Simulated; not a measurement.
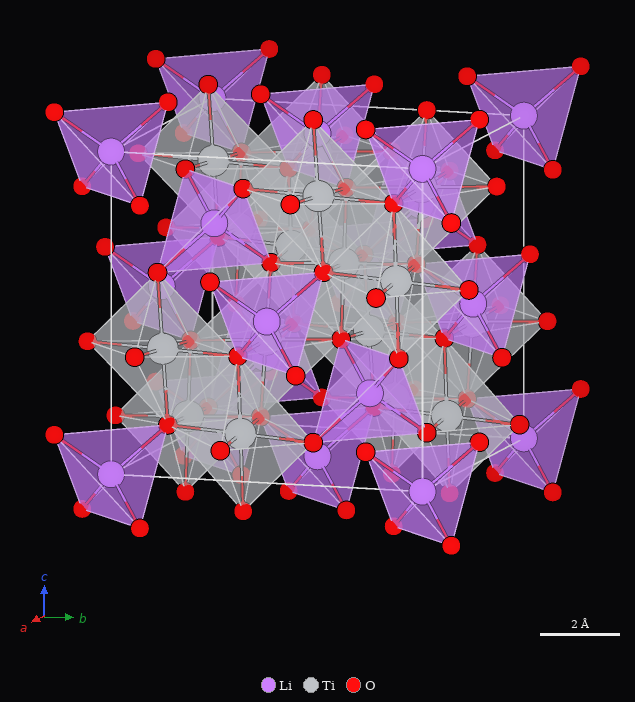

Figure 1. The structure as given in the input (polyhedral view of the cell 4 times as large as that of the calculation, set on its symmetry axes, seen slightly off an axis; polyhedra are completed across the faces of the cell).

**LiTi₂O₄: geometry relaxation (part 1 of 2)**

- system: LiTi₂O₄ (14 atoms in the cell)
- method: DFT r2SCAN, scalar-relativistic, plane waves, PAW, spin-polarised

The structure derives from an entry of the Crystallography Open Database.

Input file:
```yaml
crystal:
  lattice:
    - [0.0, 4.1944798372, 4.1944798372]
    - [4.1944798372, 0.0, 4.1944798372]
    - [4.1944798372, 4.1944798372, 0.0]
  atoms:
    - { symbol: Li, position: [0.0, 0.0, 0.0] }
    - { symbol: Li, position: [0.25, 0.25, 0.25] }
    - { symbol: Ti, position: [0.625, 0.625, 0.625], spin: 0.25 }
    - { symbol: Ti, position: [0.125, 0.625, 0.625], spin: 0.25 }
    - { symbol: Ti, position: [0.625, 0.625, 0.125], spin: 0.25 }
    - { symbol: Ti, position: [0.625, 0.125, 0.625], spin: 0.25 }
    - { symbol: O, position: [0.3875606986, 0.3875606986, 0.3875606986] }
    - { symbol: O, position: [0.4126820957, 0.8624393014, 0.8624393014] }
    - { symbol: O, position: [0.3875606986, 0.3875606986, 0.8373179043] }
    - { symbol: O, position: [0.8624393014, 0.4126820957, 0.8624393014] }
    - { symbol: O, position: [0.8373179043, 0.3875606986, 0.3875606986] }
    - { symbol: O, position: [0.8624393014, 0.8624393014, 0.8624393014] }
    - { symbol: O, position: [0.3875606986, 0.8373179043, 0.3875606986] }
    - { symbol: O, position: [0.8624393014, 0.8624393014, 0.4126820957] }
basis:
  ecutwfc: 500
  ecutrho_ratio: 4
kpoints:
  mp_grid: { grid: [8, 8, 8] }
hamiltonian:
  xc: r2scan
scf:
  occupations: { method: gaussian, width: 0.05 }
output:
  forces: true
  stress: true
  eigenvalues: true
  populations: true
magnetization:
  spin_polarized: true
relax:
  f_tol: 0.01
  max_steps: 40
```

Launch command:
```bash
dft run input.yaml --threads 4 --pin off --max-ram 10240MiB --backend cpu --events-out ev --progress --plain --runs-dir out
```

The program's output:
```
Warning: output.stress: scf.convergence.dr2_threshold = 1e-7 eV (the SCF's general default) is looser than the 1.4e-9 eV advised for a printed stress (1e-10 eV for each atom of the cell: 14). What an SCF threshold leaves in a stress goes as its square root, and in the free energy as the threshold itself, and one threshold admits the most on a small cell: of the crystals measured, under no hybrid functional and no lock of the moments, on runs that ended without the residual-converged pass, on stresses that held no estimate of that error, the worst erred by over 100 MPa in a component at 1e-7 eV an atom and by under 5 at 1e-10. Every solve of this run answers to scf.convergence.dr2_threshold, and the tensor of one is reported: a single SCF on the reported geometry and on this run's grids (its basis.xc_grid and basis.ecutrho_ratio typed), with scf.convergence.dr2_threshold at 1.4e-9 eV or tighter, prints it and tightens no other solve. Else set scf.convergence.dr2_threshold to 1.4e-9 eV or tighter. The threshold is an SCF's pass mark: one that does not reach it within its budget of iterations ends unconverged, or closes short of it on a stop that the run arms, and scf.convergence.dr2_threshold's page says what that costs each kind of run
Engine: dft, x86_64-unknown-linux-gnu
Pseudopotentials: kind: paw
Pseudopotential: Li, paw, valence charge 3, recommended cutoff 500 eV (meta_gga), Li.paw
Pseudopotential: Ti, paw, valence charge 12, recommended cutoff 500 eV (meta_gga), Ti.paw
Pseudopotential: O, paw, valence charge 6, recommended cutoff 500 eV (meta_gga), O.paw
Functional definition: r2SCAN
  parameter k0 = 0.174
  parameter k1 = 0.065
  parameter a1 = 4.9479
  exchange = r2scan_x(k0 = k0, k1 = k1, a1 = a1)
  correlation = r2scan_c
Crystal: 14 atoms, lattice volume = 147.593 Å³
Basis set: ecut = 500 eV, 3719 PW (Γ), exchange–correlation on 180×180×180 points (64 copies of the dense FFT grid, shifted against one another)
Bands: 66, of which v1, the nominal top of the filled ones, is band 51 counted from 1 (50 counted from 0)
Symmetry: 48 space group operations
Space group: Fd-3m (ITA 227), of the structure as read, at distance tolerance 5.3e-5 Å
Magnetic group: BNS 227.128 (UNI 1630), of the structure as read, at distance tolerance 5.3e-5 Å
k-points: 29 of 512
Non-local potential: Li, projectors of the file, l = 0: 3, l = 1: 2, l = 2: 1
Non-local potential: Ti, projectors of the file, l = 0: 3, l = 1: 2, l = 2: 3, l = 3: 1
Non-local potential: O, projectors of the file, l = 0: 2, l = 1: 2, l = 2: 1
PAW form: soft (Blöchl's): semilocal exchange-correlation on the pseudo side does not see the compensation charge
PAW frozen core: Ti, regenerated for the run's functional (the file was generated under x = pbe(κ = 0.804, μ = 0.2195149727645171), c = pbe(β = 0.06672455060314922))
PAW frozen core: O, regenerated for the run's functional (the file was generated under x = pbe(κ = 0.804, μ = 0.2195149727645171), c = pbe(β = 0.06672455060314922))
PAW one-centre angular grid: Li, 302 points (default); XC on 327 of its mesh's 2665 points in the sphere
PAW one-centre angular grid: Ti, 590 points (default); XC on 160 Gauss nodes
PAW one-centre angular grid: O, 302 points (default); XC on 160 Gauss nodes
Initial density: superposition of atomic densities (chi_scale 0.1, normalization cell, long waves kept (reshape's long-wave potential 0.05 eV rms))
Starting moments: Σ|m| = 1 μB on 4 of 14 sites
Initial wavefunctions: pseudopotential atomic-orbital guess
Functional: x = r2scan, c = r2scan; τ floored in thin density (d = 2e-4 eV/Å³)
SCF iter   1: F=—  HF=-14999.203382 eV  |F-HF|=—  |Δ(HF+E_count)|=         —  Δρ=2.78e-2 (↑2.67e-2 ↓2.78e-2)  dr2=5.09e0  dr2_τ=2.47e-1  dr2_m=1.29e-2  M=0.801 μB ∫|m|=0.893 μB  β_m=1.00  ethr=3.10e-3  ⟨swp⟩=6.0  Hψ=14268  notcnv=0
Mixer restart at iter 1: flushing history
preconditioner: auto → Kerker (q_TF=auto, 2.565 Å⁻¹)  [metal: Δε(μ)=0.025 eV  Ē_g=11.338 eV  σ=0.050 eV  W_gap=0.27  n_scr=50 (ndim 8)  ℏωp=24.8 eV  f_vac=0.000  D(μ)=3.61/eV (n_scr^D=14)]
spin=Collinear: Kerker preconditioning applied to the charge; magnetization (m = ρ↑ − ρ↓) channel mixes plain (no charge-response kernel on spin).
SCF iter   2: F=—  HF=-14999.038813 eV  |F-HF|=—  |Δ(HF+E_count)|=   1.65e-1  Δρ=2.09e-2 (↑2.09e-2 ↓2.05e-2)  dr2=3.18e0  dr2_τ=2.55e-2  dr2_m=1.38e-3  M=0.884 μB ∫|m|=0.942 μB  β_m=0.45  ethr=3.10e-3  ⟨swp⟩=2.0  Hψ=4783  notcnv=0  defer=460  κ⁻¹=1.0e0(r=1)
SCF iter   3: F=—  HF=-14999.098272 eV  |F-HF|=—  |Δ(HF+E_count)|=   5.95e-2  Δρ=1.33e-2 (↑1.33e-2 ↓1.24e-2)  dr2=1.46e0  dr2_τ=9.81e-3  dr2_m=4.00e-3  M=0.980 μB ∫|m|=1.022 μB  β_m=0.85  ethr=3.10e-3  ⟨swp⟩=2.0  Hψ=4238  notcnv=0  defer=466  κ⁻¹=1.8e-1(r=2)
SCF iter   4: F=—  HF=-14999.135668 eV  |F-HF|=—  |Δ(HF+E_count)|=   3.74e-2  Δρ=6.64e-3 (↑6.64e-3 ↓6.47e-3)  dr2=5.20e-1  dr2_τ=2.83e-3  dr2_m=6.91e-4  M=1.021 μB ∫|m|=1.066 μB  β_m=0.97  ethr=1.43e-3  ⟨swp⟩=2.3  Hψ=5376  notcnv=0  defer=466  κ⁻¹=4.7e-2(r=3)
SCF iter   5: F=—  HF=-14999.013155 eV  |F-HF|=—  |Δ(HF+E_count)|=   1.23e-1  Δρ=4.40e-3 (↑4.40e-3 ↓4.37e-3)  dr2=1.07e-1  dr2_τ=1.93e-3  dr2_m=9.07e-5  M=0.995 μB ∫|m|=1.059 μB  β_m=0.30  ethr=5.10e-4  ⟨swp⟩=2.2  Hψ=5832  notcnv=0  defer=472  κ⁻¹=3.3e-3(r=4)
SCF iter   6: F=—  HF=-14999.067682 eV  |F-HF|=—  |Δ(HF+E_count)|=         —  Δρ=3.71e-3 (↑3.07e-3 ↓3.71e-3)  dr2=3.64e-2  dr2_τ=6.35e-4  dr2_m=6.65e-3  M=0.942 μB ∫|m|=1.007 μB  β_m=0.62  ethr=1.05e-4  ⟨swp⟩=2.7  Hψ=5943  notcnv=0  defer=472
Mixer restart at iter 6: flushing history
SCF iter   7: F=—  HF=-14999.083834 eV  |F-HF|=—  |Δ(HF+E_count)|=   1.62e-2  Δρ=2.35e-3 (↑2.08e-3 ↓2.35e-3)  dr2=2.54e-2  dr2_τ=3.99e-4  dr2_m=1.11e-3  M=0.946 μB ∫|m|=1.008 μB  β_m=1.00  ethr=3.57e-5  ⟨swp⟩=1.0  Hψ=3828  notcnv=0  defer=472  κ⁻¹=1.0e0(r=1)
SCF iter   8: F=—  HF=-14999.097033 eV  |F-HF|=—  |Δ(HF+E_count)|=   1.32e-2  Δρ=8.73e-4 (↑8.73e-4 ↓8.56e-4)  dr2=8.31e-3  dr2_τ=5.31e-5  dr2_m=1.21e-5  M=0.945 μB ∫|m|=1.003 μB  β_m=1.00  ethr=2.49e-5  ⟨swp⟩=2.3  Hψ=4776  notcnv=0  defer=472  κ⁻¹=6.7e-2(r=2)
SCF iter   9: F=—  HF=-14999.096820 eV  |F-HF|=—  |Δ(HF+E_count)|=   2.13e-4  Δρ=5.51e-4 (↑5.51e-4 ↓5.38e-4)  dr2=1.83e-3  dr2_τ=2.59e-5  dr2_m=1.05e-6  M=0.939 μB ∫|m|=0.996 μB  β_m=1.00  ethr=8.15e-6  ⟨swp⟩=2.0  Hψ=5241  notcnv=0  defer=472  κ⁻¹=4.0e-3(r=3)
SCF iter  10: F=—  HF=-14999.097555 eV  |F-HF|=—  |Δ(HF+E_count)|=   7.35e-4  Δρ=3.40e-4 (↑3.40e-4 ↓3.37e-4)  dr2=7.40e-4  dr2_τ=9.81e-6  dr2_m=1.24e-6  M=0.940 μB ∫|m|=0.997 μB  β_m=1.00  ethr=1.80e-6  ⟨swp⟩=1.6  Hψ=4167  notcnv=0  defer=472  κ⁻¹=2.3e-3(r=4)
SCF iter  11: F=—  HF=-14999.097738 eV  |F-HF|=—  |Δ(HF+E_count)|=   1.83e-4  Δρ=1.51e-4 (↑1.46e-4 ↓1.51e-4)  dr2=8.32e-5  dr2_τ=2.60e-6  dr2_m=1.17e-6  M=0.939 μB ∫|m|=0.997 μB  β_m=1.00  ethr=7.25e-7  ⟨swp⟩=2.0  Hψ=5291  notcnv=0  defer=472  κ⁻¹=8.6e-4(r=5)
SCF iter  12: F=—  HF=-14999.097774 eV  |F-HF|=—  |Δ(HF+E_count)|=   3.53e-5  Δρ=9.04e-5 (↑9.04e-5 ↓8.88e-5)  dr2=2.34e-5  dr2_τ=7.27e-7  dr2_m=1.95e-6  M=0.934 μB ∫|m|=0.991 μB  β_m=1.00  ethr=8.16e-8  ⟨swp⟩=2.2  Hψ=4961  notcnv=0  defer=472  κ⁻¹=1.8e-4(r=6)
SCF iter  13: F=—  HF=-14999.097809 eV  |F-HF|=—  |Δ(HF+E_count)|=   3.49e-5  Δρ=5.11e-5 (↑5.11e-5 ↓3.78e-5)  dr2=4.66e-6  dr2_τ=1.41e-7  dr2_m=1.53e-6  M=0.925 μB ∫|m|=0.982 μB  β_m=1.00  ethr=2.29e-8  ⟨swp⟩=2.4  Hψ=6516  notcnv=0  defer=472  κ⁻¹=4.2e-5(r=7)
SCF iter  14: F=—  HF=-14999.097816 eV  |F-HF|=—  |Δ(HF+E_count)|=   7.00e-6  Δρ=3.39e-5 (↑3.39e-5 ↓2.87e-5)  dr2=1.07e-6  dr2_τ=6.62e-8  dr2_m=1.01e-6  M=0.918 μB ∫|m|=0.974 μB  β_m=1.00  ethr=4.57e-9  ⟨swp⟩=2.0  Hψ=6475  notcnv=0  defer=472  κ⁻¹=1.2e-5(r=8)
SCF iter  15: F=—  HF=-14999.097815 eV  |F-HF|=—  |Δ(HF+E_count)|=   5.21e-7  Δρ=2.16e-5 (↑2.16e-5 ↓1.83e-5)  dr2=5.02e-7  dr2_τ=2.60e-8  dr2_m=4.23e-7  M=0.913 μB ∫|m|=0.969 μB  β_m=1.00  ethr=1.05e-9  ⟨swp⟩=2.0  Hψ=6750  notcnv=0  defer=472  κ⁻¹=1.4e-5(r=8)
SCF iter  16: F=—  HF=-14999.097814 eV  |F-HF|=—  |Δ(HF+E_count)|=   9.10e-7  Δρ=5.38e-6 (↑5.38e-6 ↓5.03e-6)  dr2=7.34e-8  dr2_τ=2.23e-9  dr2_m=1.54e-8  M=0.907 μB ∫|m|=0.962 μB  β_m=1.00  ethr=4.92e-10  ⟨swp⟩=2.7  Hψ=6879  notcnv=0  defer=472  κ⁻¹=2.0e-6(r=8)
SCF iter  17: F=—  HF=-14999.097815 eV  |F-HF|=—  |Δ(HF+E_count)|=   3.99e-7  Δρ=1.32e-5 (↑1.32e-5 ↓1.05e-5)  dr2=7.32e-8  dr2_τ=9.62e-9  dr2_m=1.80e-7  M=0.908 μB ∫|m|=0.963 μB  β_m=1.00  ethr=7.20e-11  ⟨swp⟩=7.7  Hψ=15182  notcnv=0  κ⁻¹=3.8e-6(r=8)
SCF iter  18: F=—  HF=-14999.097815 eV  |F-HF|=—  |Δ(HF+E_count)|=   5.85e-7  Δρ=4.71e-6 (↑4.64e-6 ↓4.71e-6)  dr2=2.84e-8  dr2_τ=1.40e-9  dr2_m=2.53e-8  M=0.909 μB ∫|m|=0.965 μB  β_m=1.00  ethr=7.18e-11  ⟨swp⟩=3.2  Hψ=8642  notcnv=0  κ⁻¹=1.0e-6(r=8)
SCF iter  19: F=-14999.097815 eV  HF=-14999.097815 eV  |F-HF|=1.85e-8  |Δ(HF+E_count)|=   7.81e-8  Δρ=1.88e-6 (↑1.80e-6 ↓1.88e-6)  dr2=1.55e-8  dr2_τ=1.93e-10  dr2_m=1.51e-9  M=0.911 μB ∫|m|=0.966 μB  ethr=2.78e-11  ⟨swp⟩=4.0  Hψ=11415  notcnv=0
SCF 1 converged in 19 iterations: F = -14999.097815 eV  dr2 = 1.55e-8
  greatest PAW one-centre occupation: 1.001 electrons in one spin orbital (limit 2), on the Ti atom at site 4 (counted from 0), in its partial waves of l = 1
relax step   1: F+E_penalty+E_count = -14999.09781530 eV  Δ(F+E_penalty+E_count) = +0.000e0 eV  max|allowed force component| = 1.264e-2 eV/Å  Δτ_max = 0.0000 Å  (19 SCF iters, dr2 threshold 2.50e-6 eV, accepted)
Initial density: handed on by an earlier stage of this run
Starting moments: Σ|m| = 1 μB on 4 of 14 sites; this step starts from the density that it was given
Initial wavefunctions: those handed on with the density
iter 1 solved again at ethr=8.92e-9 eV; its pass at ethr=3.10e-3 eV (dr2=9.10e-6 eV) is discarded
```

Time and hardware: the r2SCAN relaxation behind this (14 atoms in its input) took 50 s on 4 threads of Intel Xeon 6975P-C (Granite Rapids), with a peak memory of 1.6 GiB. The host was shared with other jobs. The program was a development build.
